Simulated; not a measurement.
**Field-gradient calculation, with input and output: Ti$_{12}$IO$_{23}$ (part 1 of 4)**

System: Ti$_{12}$IO$_{23}$ (defect cell, 36 atoms in the cell).
Method: DFT, PBE, plane waves, PAW, spin-polarised.

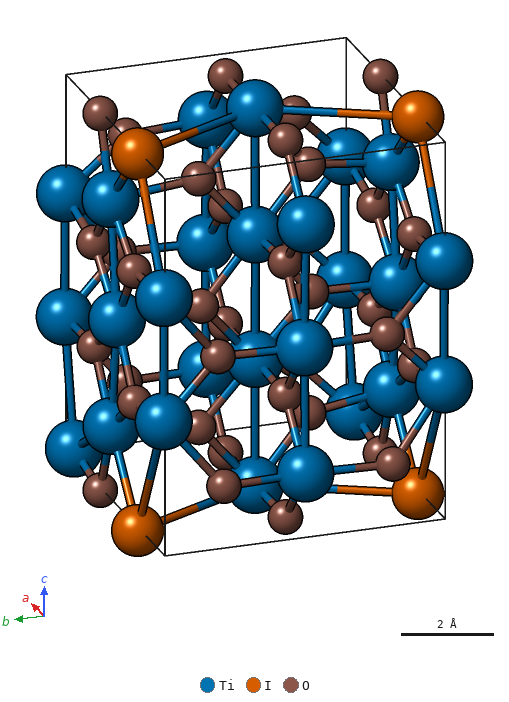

*The structure as given in the input (ball-and-stick view of the cell of the calculation, seen at an oblique angle). An atom can appear more than once, as a periodic image.*

Input
```yaml
crystal:
  lattice:
    - [4.5922, 4.5922, 0.0]
    - [-4.5922, 4.5922, 0.0]
    - [0.0, 0.0, 8.8722]
  atoms:
    - { symbol: Ti, position: [-0.0797307002, 0.0, 0.0293679872] }
    - { symbol: Ti, position: [0.0126474877, 0.0, 0.3537611164] }
    - { symbol: Ti, position: [0.0100775626, 0.0, 0.6817703857] }
    - { symbol: Ti, position: [0.5067083965, 0.5, -0.0013422163] }
    - { symbol: Ti, position: [0.5046663836, 0.5, 0.3334673693] }
    - { symbol: Ti, position: [0.5018039802, 0.5, 0.664732929] }
    - { symbol: Ti, position: [0.5407954044, 0.0, 0.1945439499] }
    - { symbol: Ti, position: [0.4847773786, 0.0, 0.493612657] }
    - { symbol: Ti, position: [0.5511481502, 0.0, 0.7942265389] }
    - { symbol: Ti, position: [-0.0024098166, 0.5, 0.1704631598] }
    - { symbol: Ti, position: [0.0083842662, 0.5, 0.5020639192] }
    - { symbol: Ti, position: [-0.006241453, 0.5, 0.8329921024] }
    - { symbol: I, position: [0.2769297665, 0.0, -0.0093820583], spin: 1.0 }
    - { symbol: O, position: [0.3073760912, 0.0, 0.3223387851] }
    - { symbol: O, position: [0.3135258117, 0.0, 0.6693515175] }
    - { symbol: O, position: [0.8043015602, 0.5, 0.0015306663] }
    - { symbol: O, position: [0.8077733602, 0.5, 0.3430199871] }
    - { symbol: O, position: [0.8073649711, 0.5, 0.6552748673] }
    - { symbol: O, position: [0.5184180432, 0.3038155798, 0.1675077006] }
    - { symbol: O, position: [0.4911325336, 0.303417326, 0.4971039357] }
    - { symbol: O, position: [0.5212901196, 0.3044017263, 0.8266121448] }
    - { symbol: O, position: [-0.0337219066, 0.8013325585, 0.1750194418] }
    - { symbol: O, position: [0.0249328287, 0.8017839183, 0.5030075461] }
    - { symbol: O, position: [-0.0386135036, 0.8009569011, 0.8298517735] }
    - { symbol: O, position: [0.6539302285, 0.0, -0.0072085384] }
    - { symbol: O, position: [0.7131328168, 0.0, 0.3581713729] }
    - { symbol: O, position: [0.7175715346, 0.0, 0.6332948684] }
    - { symbol: O, position: [0.1986867181, 0.5, -0.0009688286] }
    - { symbol: O, position: [0.2001498374, 0.5, 0.3237262791] }
    - { symbol: O, position: [0.1997540338, 0.5, 0.676511492] }
    - { symbol: O, position: [0.5184180432, 0.6961844202, 0.1675077006] }
    - { symbol: O, position: [0.4911325336, 0.696582674, 0.4971039357] }
    - { symbol: O, position: [0.5212901196, 0.6955982737, 0.8266121448] }
    - { symbol: O, position: [-0.0337219066, 0.1986674415, 0.1750194418] }
    - { symbol: O, position: [0.0249328287, 0.1982160817, 0.5030075461] }
    - { symbol: O, position: [-0.0386135036, 0.1990430989, 0.8298517735] }
magnetization:
  spin_polarized: true
kpoints:
  mp_grid: { grid: [3, 3, 2] }
scf:
  occupations: { method: fermi_dirac, width: 0.01 }
hamiltonian:
  xc: pbe
  pseudopotentials: { kind: paw }
output:
  forces: true
  stress: true
  populations: true
  efg:
    quadrupole_moments_barn: { Ti: 0.247, I: -0.68822, O: -0.02558 }
    contact_densities: true
  write_density: true
  write_potential: true
  elf: true
  volumetric_format: npy
basis:
  xc_grid: 2
```

Machine: 4 threads of Arm Neoverse V2, 24 GiB of memory available, shared host.

Command:
```bash
dft run input.yaml --threads 4 --pin off --max-ram 10240MiB --backend cpu --events-out ev --progress --plain --runs-dir out
```

Log
```
I: output.efg is read without spin–orbit coupling, which moves field gradients at and beside such atoms by some per cent and up to a factor of two; PAW files take it under magnetization.noncollinear and magnetization.spin_orbit
Engine: dft, aarch64-unknown-linux-gnu
Pseudopotentials: kind: paw
Pseudopotential: Ti, paw, valence charge 12, recommended cutoff 420 eV (normal), Ti.paw
Pseudopotential: I, paw, valence charge 17, recommended cutoff 420 eV (normal), I.paw
Pseudopotential: O, paw, valence charge 6, recommended cutoff 420 eV (normal), O.paw
Functional definition: PBE
  parameter kappa = 0.804
  parameter beta = 0.06672455060314922
  exchange = pbe_x(kappa = kappa, mu = beta*pi^2/3)
  correlation = pbe_c(beta = beta)
Crystal: 36 atoms, lattice volume = 374.199 Å³
Basis set: ecut = 420 eV, 7337 PW (Γ), exchange–correlation on 90×90×120 points (8 copies of the dense FFT grid, shifted against one another)
Bands: 186, of which v1, the nominal top of the filled ones, is band 150 counted from 1 (149 counted from 0)
Symmetry: 2 space group operations
Space group: Pm (ITA 6), of the structure as read, at distance tolerance 7.2e-5 Å
Magnetic group: BNS 6.18 (UNI 25), of the structure as read, at distance tolerance 7.2e-5 Å
k-points: 8 of 18 (time reversal used)
Non-local potential: Ti, projectors of the file, l = 0: 3, l = 1: 2, l = 2: 3, l = 3: 1
Non-local potential: I, projectors of the file, l = 0: 2, l = 1: 2, l = 2: 2, l = 3: 2
Non-local potential: O, projectors of the file, l = 0: 2, l = 1: 2, l = 2: 1
PAW form: soft (Blöchl's): semilocal exchange-correlation on the pseudo side does not see the compensation charge
PAW one-centre angular grid: Ti, 590 points (default); XC on 64 Gauss nodes
PAW one-centre angular grid: I, 590 points (default); XC on 64 Gauss nodes
PAW one-centre angular grid: O, 110 points (default); XC on 64 Gauss nodes
Initial density: superposition of atomic densities (chi_scale 0.1, normalization cell, long waves kept (reshape's long-wave potential 0.11 eV rms))
Starting moments: Σ|m| = 1 μB on 1 of 36 sites
Initial wavefunctions: pseudopotential atomic-orbital guess
Functional: x = pbe(κ = 0.804, μ = 0.2195149727645171), c = pbe(β = 0.06672455060314922)
SCF iter   1: F=—  HF=-50605.827914 eV  |F-HF|=—  |Δ(HF+E_count)|=         —  Δρ=3.67e-2 (↑3.67e-2 ↓3.52e-2)  dr2=2.59e1  dr2_m=7.17e-2  M=0.141 μB ∫|m|=0.256 μB  β_m=0.30  ethr=3.10e-3  ⟨swp⟩=5.2  Hψ=10625  notcnv=0  defer=51
Mixer restart at iter 1: flushing history
preconditioner: auto → Kerker (q_TF=auto, 2.628 Å⁻¹)  [metal: Δε(μ)=0.021 eV  Ē_g=9.673 eV  σ=0.010 eV  W_gap=0.48  n_scr=122 (ndim 8)  ℏωp=26.7 eV  f_vac=0.000  D(μ)=15.32/eV (n_scr^D=122)]
spin=Collinear: Kerker preconditioning applied to the charge; magnetization (m = ρ↑ − ρ↓) channel mixes plain (no charge-response kernel on spin).
SCF iter   2: F=—  HF=-50603.179280 eV  |F-HF|=—  |Δ(HF+E_count)|=    2.65e0  Δρ=2.39e-2 (↑2.39e-2 ↓2.28e-2)  dr2=1.04e1  dr2_m=4.20e-2  M=0.059 μB ∫|m|=0.191 μB  β_m=0.49  ethr=3.10e-3  ⟨swp⟩=2.3  Hψ=4232  notcnv=0  defer=474
SCF iter   3: F=—  HF=-50601.735107 eV  |F-HF|=—  |Δ(HF+E_count)|=    1.44e0  Δρ=1.22e-2 (↑1.22e-2 ↓1.18e-2)  dr2=2.70e0  dr2_m=5.78e-3  M=0.052 μB ∫|m|=0.088 μB  β_m=0.54  ethr=3.10e-3  ⟨swp⟩=2.0  Hψ=4511  notcnv=0  defer=474
SCF iter   4: F=—  HF=-50601.620091 eV  |F-HF|=—  |Δ(HF+E_count)|=   1.15e-1  Δρ=4.94e-3 (↑4.94e-3 ↓4.87e-3)  dr2=4.07e-1  dr2_m=9.55e-5  M=0.012 μB ∫|m|=0.042 μB  β_m=0.65  ethr=9.02e-4  ⟨swp⟩=3.2  Hψ=4986  notcnv=0  defer=458
SCF iter   5: F=—  HF=-50601.742949 eV  |F-HF|=—  |Δ(HF+E_count)|=   1.23e-1  Δρ=2.64e-3 (↑2.64e-3 ↓2.54e-3)  dr2=1.22e-1  dr2_m=1.27e-4  M=0.018 μB ∫|m|=0.036 μB  β_m=0.66  ethr=1.36e-4  ⟨swp⟩=2.0  Hψ=4330  notcnv=0  defer=458
SCF iter   6: F=—  HF=-50601.756143 eV  |F-HF|=—  |Δ(HF+E_count)|=   1.32e-2  Δρ=1.29e-3 (↑1.29e-3 ↓1.25e-3)  dr2=3.29e-2  dr2_m=3.57e-5  M=0.021 μB ∫|m|=0.034 μB  β_m=0.78  ethr=4.09e-5  ⟨swp⟩=2.0  Hψ=4238  notcnv=0  defer=458
SCF iter   7: F=—  HF=-50601.763327 eV  |F-HF|=—  |Δ(HF+E_count)|=   7.18e-3  Δρ=7.67e-4 (↑7.67e-4 ↓7.51e-4)  dr2=1.38e-2  dr2_m=6.66e-6  M=0.014 μB ∫|m|=0.028 μB  β_m=0.74  ethr=1.10e-5  ⟨swp⟩=2.1  Hψ=4327  notcnv=0  defer=458
SCF iter   8: F=—  HF=-50601.764298 eV  |F-HF|=—  |Δ(HF+E_count)|=   9.72e-4  Δρ=3.62e-4 (↑3.62e-4 ↓3.58e-4)  dr2=3.64e-3  dr2_m=9.61e-7  M=0.021 μB ∫|m|=0.030 μB  β_m=0.74  ethr=4.63e-6  ⟨swp⟩=2.0  Hψ=4312  notcnv=0  defer=458
SCF iter   9: F=—  HF=-50601.765241 eV  |F-HF|=—  |Δ(HF+E_count)|=   9.43e-4  Δρ=2.86e-4 (↑2.86e-4 ↓2.53e-4)  dr2=1.69e-3  dr2_m=3.30e-6  M=0.014 μB ∫|m|=0.025 μB  β_m=0.70  ethr=1.22e-6  ⟨swp⟩=2.0  Hψ=4278  notcnv=0  defer=458
SCF iter  10: F=—  HF=-50601.765249 eV  |F-HF|=—  |Δ(HF+E_count)|=   7.79e-6  Δρ=9.80e-5 (↑9.41e-5 ↓9.80e-5)  dr2=3.26e-4  dr2_m=2.98e-7  M=0.016 μB ∫|m|=0.026 μB  β_m=0.75  ethr=5.65e-7  ⟨swp⟩=2.0  Hψ=4223  notcnv=0  defer=458
SCF iter  11: F=—  HF=-50601.765260 eV  |F-HF|=—  |Δ(HF+E_count)|=   1.12e-5  Δρ=5.44e-5 (↑5.44e-5 ↓5.28e-5)  dr2=9.68e-5  dr2_m=3.79e-7  M=0.014 μB ∫|m|=0.024 μB  β_m=0.74  ethr=1.09e-7  ⟨swp⟩=2.0  Hψ=4749  notcnv=0  defer=458
SCF iter  12: F=—  HF=-50601.766032 eV  |F-HF|=—  |Δ(HF+E_count)|=   7.72e-4  Δρ=4.06e-5 (↑4.06e-5 ↓4.02e-5)  dr2=4.46e-5  dr2_m=2.23e-7  M=0.014 μB ∫|m|=0.022 μB  β_m=0.71  ethr=3.24e-8  ⟨swp⟩=2.0  Hψ=5369  notcnv=0  defer=458
SCF iter  13: F=—  HF=-50601.766033 eV  |F-HF|=—  |Δ(HF+E_count)|=   1.02e-7  Δρ=2.11e-5 (↑2.02e-5 ↓2.11e-5)  dr2=1.23e-5  dr2_m=2.13e-7  M=0.013 μB ∫|m|=0.021 μB  β_m=0.80  ethr=1.49e-8  ⟨swp⟩=2.0  Hψ=5040  notcnv=0  defer=458
SCF iter  14: F=—  HF=-50601.766033 eV  |F-HF|=—  |Δ(HF+E_count)|=   3.09e-7  Δρ=1.44e-5 (↑1.44e-5 ↓1.35e-5)  dr2=5.31e-6  dr2_m=1.58e-7  M=0.012 μB ∫|m|=0.020 μB  β_m=0.78  ethr=4.11e-9  ⟨swp⟩=2.0  Hψ=4151  notcnv=0  defer=458
SCF iter  15: F=—  HF=-50601.766032 eV  |F-HF|=—  |Δ(HF+E_count)|=   5.74e-7  Δρ=1.05e-5 (↑1.05e-5 ↓9.30e-6)  dr2=1.47e-6  dr2_m=1.35e-7  M=0.011 μB ∫|m|=0.018 μB  β_m=0.86  ethr=1.77e-9  ⟨swp⟩=2.0  Hψ=4449  notcnv=0  defer=458
SCF iter  16: F=—  HF=-50601.766033 eV  |F-HF|=—  |Δ(HF+E_count)|=   6.33e-7  Δρ=9.95e-6 (↑9.95e-6 ↓8.11e-6)  dr2=8.38e-7  dr2_m=1.09e-7  M=0.010 μB ∫|m|=0.017 μB  β_m=0.84  ethr=4.91e-10  ⟨swp⟩=2.0  Hψ=4748  notcnv=0  defer=458
SCF iter  17: F=—  HF=-50601.766033 eV  |F-HF|=—  |Δ(HF+E_count)|=   1.83e-7  Δρ=7.03e-6 (↑7.03e-6 ↓5.49e-6)  dr2=2.65e-7  dr2_m=9.32e-8  M=0.009 μB ∫|m|=0.016 μB  β_m=0.92  ethr=2.80e-10  ⟨swp⟩=2.0  Hψ=5196  notcnv=0  defer=458
SCF iter  18: F=—  HF=-50601.766033 eV  |F-HF|=—  |Δ(HF+E_count)|=   1.86e-7  Δρ=7.39e-6 (↑4.44e-6 ↓7.39e-6)  dr2=2.89e-7  dr2_m=7.32e-8  M=0.009 μB ∫|m|=0.014 μB  β_m=0.96  ethr=8.85e-11  ⟨swp⟩=2.2  Hψ=5261  notcnv=0  defer=458
SCF iter  19: F=—  HF=-50601.766033 eV  |F-HF|=—  |Δ(HF+E_count)|=   2.25e-7  Δρ=8.88e-6 (↑8.88e-6 ↓3.21e-6)  dr2=6.39e-7  dr2_m=6.57e-8  M=0.008 μB ∫|m|=0.013 μB  β_m=0.91  ethr=8.85e-11  ⟨swp⟩=2.1  Hψ=5241  notcnv=0  defer=458
SCF iter  20: F=—  HF=-50601.766034 eV  |F-HF|=—  |Δ(HF+E_count)|=   3.62e-7  Δρ=7.85e-6 (↑5.20e-6 ↓7.85e-6)  dr2=5.93e-7  dr2_m=3.34e-8  M=0.006 μB ∫|m|=0.010 μB  β_m=0.76  ethr=8.85e-11  ⟨swp⟩=2.5  Hψ=5476  notcnv=0  defer=458
SCF iter  21: F=—  HF=-50601.766034 eV  |F-HF|=—  |Δ(HF+E_count)|=   1.12e-7  Δρ=4.33e-6 (↑3.85e-6 ↓4.33e-6)  dr2=2.06e-7  dr2_m=2.24e-8  M=0.005 μB ∫|m|=0.008 μB  β_m=0.75  ethr=8.85e-11  ⟨swp⟩=2.1  Hψ=5290  notcnv=0  defer=456
SCF iter  22: F=—  HF=-50601.766034 eV  |F-HF|=—  |Δ(HF+E_count)|=   4.36e-8  Δρ=3.00e-6 (↑2.62e-6 ↓3.00e-6)  dr2=7.29e-8  dr2_m=1.77e-8  M=0.005 μB ∫|m|=0.008 μB  β_m=0.88  ethr=6.88e-11  ⟨swp⟩=2.0  Hψ=5230  notcnv=0  defer=456
SCF iter  23: F=—  HF=-50601.766034 eV  |F-HF|=—  |Δ(HF+E_count)|=   1.09e-7  Δρ=2.91e-6 (↑1.94e-6 ↓2.91e-6)  dr2=6.11e-8  dr2_m=1.10e-8  M=0.004 μB ∫|m|=0.006 μB  β_m=0.93  ethr=2.44e-11  ⟨swp⟩=2.3  Hψ=5399  notcnv=0  defer=456
SCF iter  24: F=—  HF=-50601.766034 eV  |F-HF|=—  |Δ(HF+E_count)|=   1.43e-7  Δρ=1.61e-6 (↑9.53e-7 ↓1.61e-6)  dr2=4.33e-8  dr2_m=1.61e-9  M=0.001 μB ∫|m|=0.002 μB  β_m=0.96  ethr=2.04e-11  ⟨swp⟩=3.0  Hψ=6408  notcnv=0  defer=456
SCF iter  25: F=-50601.766034 eV  HF=-50601.766034 eV  |F-HF|=1.79e-8  |Δ(HF+E_count)|=   2.28e-8  Δρ=1.02e-6 (↑7.44e-7 ↓1.02e-6)  dr2=2.19e-8  dr2_m=1.80e-10  M=0.000 μB ∫|m|=0.001 μB  ethr=1.45e-11  ⟨swp⟩=12.9  Hψ=23188  notcnv=0
SCF 1 converged in 25 iterations: F = -50601.766034 eV  dr2 = 2.19e-8
  greatest PAW one-centre occupation: 0.999 electrons in one spin orbital (limit 2), on the I atom at site 12 (counted from 0), in its partial waves of l = 2
```

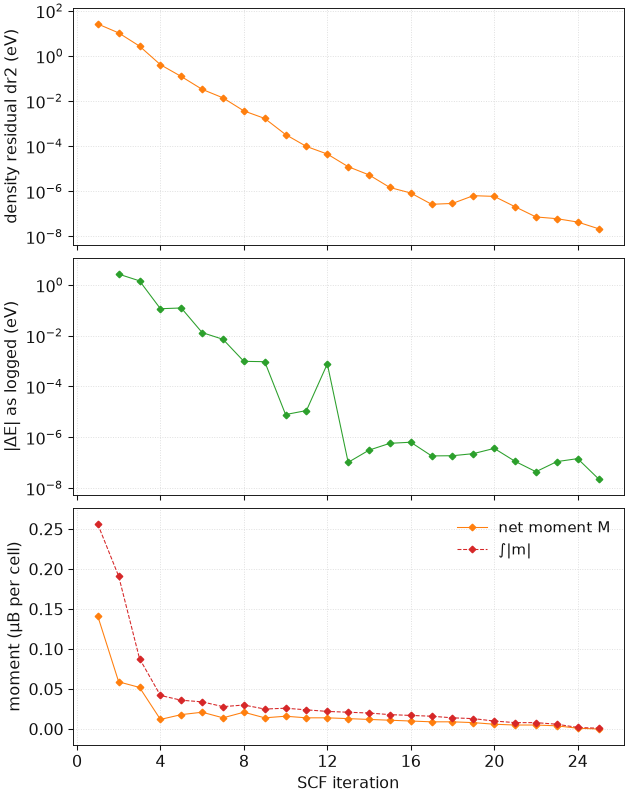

*Convergence of the self-consistent field: density residual dr2, size of the energy change and magnetic moment against the SCF iteration.*

The residual comes down, with one marked jump up, by a factor of about 2, at step 19. The net moment goes from 0.1 to 0.0 μB per cell, and ∫|m| falls to zero.

```
WARN: the starting moments were not kept: the SCF closed with an absolute magnetisation of 7.8e-4 μB, where they sum to 1 μB in size (1 site). That is at most 0.1 of that sum. Measured as dr2_m measures the in/out step, that magnetisation stands 7.0e-8 eV from none, at or under the dr2_threshold of 1.0e-7 eV: it is no larger than a step whose dr2_m would equal this threshold. The system may hold no moment; this SCF shows only that its start led to no more than that. To try another start: raise the starting moments (crystal.atoms[].spin, magnetization.per_species, magnetization.initial_magnetization, or on a non-collinear deck that types none of these the spinor_matrix: blocks that start its atoms; where the total moment is fixed, keep their sum and leave initial_magnetization as it is; typed ones take the place of any that the run laid by itself, positive ones on a crystal's lanthanoids without a Hubbard term where scf.initial_density.shell_occupations: [] is typed) or, if the notice of its spin-set hold's release reads "site moments contracting" or "site moments show no strong build", lengthen the hold (scf.mixing.spin_hold: { on: { confirm: 4 } }). Each may lead to a state that holds a moment. A second SCF, from the converged charge density, with the starting moments and any scf.initial_density.shell_occupations laid on it anew, would have followed, and was not run: the deck does not ask for one (magnetization.retry_lost_moments is false, the default). To let it run, set magnetization.retry_lost_moments: true and run the deck again, where that key's refused combinations let it; where memory then withholds it, that run's warning says so.
SCF converged after 25 iterations
Magnetization: 0.0005 μB (149.5002 up, 149.4998 down)
Absolute magnetization: 0.0008 μB (∫|ρ↑−ρ↓|, with the PAW one-centre terms)
Spin contamination: 0.0000 ħ² per cell (⟨S²⟩ above its minimum at these occupations)
Per-site moments (μB) at R_I (Å): [(2.2220348438846136e-5, 0.7259496125252647), (1.835794740726662e-5, 0.7624921559260948), (3.973362953170195e-6, 0.7713907634047285), (-1.8025083925636325e-5, 0.7972976078011378), (-1.1428284023415258e-5, 0.798312744219226), (-1.1889737507368326e-5, 0.7926418842496954), (0.00011637712056142659, 0.7561461399497793), (0.00013368785054776396, 0.7866170947797654), (3.618511689558694e-5, 0.7386881845823496), (-8.568976133821488e-6, 0.7804351633621992), (-6.944508406138891e-6, 0.7774339191276849), (-5.88916189184403e-6, 0.7952996210906111), (2.1482473616479177e-6, 0.9659322350949087), (-4.072838297145661e-6, 0.780870788534248), (-2.5518141967046646e-6, 0.7836364146341828), (1.1705250485233726e-6, 0.7972976078011378), (6.740748834977433e-7, 0.7922259326006952), (9.055169126701349e-7, 0.7774339191276849), (-1.604219452732053e-6, 0.8040391265576344), (-2.0414066249143606e-6, 0.7983127442192263), (2.167173028670553e-7, 0.7926418842496954), (1.0622940827297524e-5, 0.7632749024590734), (6.5818652686815755e-6, 0.7624921559260948), (4.139849637133876e-6, 0.7713907634047286), (-4.028205125194198e-6, 0.7259496125252647), (-2.242021867677248e-6, 0.7561461399497793), (1.186209508567359e-6, 0.7386881845823496), (1.2466020833719405e-6, 0.8189290921773971), (7.359876631098282e-7, 0.7804351633621992), (6.685771002892471e-7, 0.7952996210906111), (-1.6042194526582537e-6, 0.8040391265576345), (-2.0414066248748994e-6, 0.798312744219226), (2.167173029547493e-7, 0.7926418842496956), (1.0622940827268117e-5, 0.7632749024590735), (6.58186526875492e-6, 0.7624921559260948), (4.139849637136228e-6, 0.7713907634047285)]
Free energy (F): -50601.766034 eV
Harris-Foulkes:  -50601.766034 eV  (|F-HF|=1.79e-8)
Internal energy: -50601.764165 eV  (E = F + TS)
E sigma→0 (E₀):  -50601.765100 eV
Entropy (-TS):   -0.001869 eV (-0.052 meV/atom)
Fermi energy:    12.147907 eV
--- Per-component energies (eV) ---
  E_band       = -2360.195325
  E_kinetic    = 7544.047610
  E_local      = -19141.812355  (includes V_loc(G=0)·N_el)
  E_nonlocal   = 1053.352613
  E_hartree    = 7614.383462
  E_xc         = -3023.070621
  E_vxc        = -3795.758861  (∫ρ·V_xc dr)
  E_paw        = -20999.938163  (= ΣΔE_a)
  E_vpaw       = -3248.846850  (= ΣTr[D̂ρ^β])
  E_aug_tail   = 0.058488  (compensation charges beyond the density's cutoff)
  E_ewald      = -23648.785198
  E_smearing   = -0.001869  (= −TS)
  E_closure    = -0.000000  (closes the sum)
  Σ components = -50601.766034   (vs F -50601.766034, Δ=0.00e0)
```

Time and hardware: the run behind this (36 atoms in its input) took 2.4 min (wall time) on 4 threads of Arm Neoverse V2. The machine was shared with other jobs. The program was a development build.
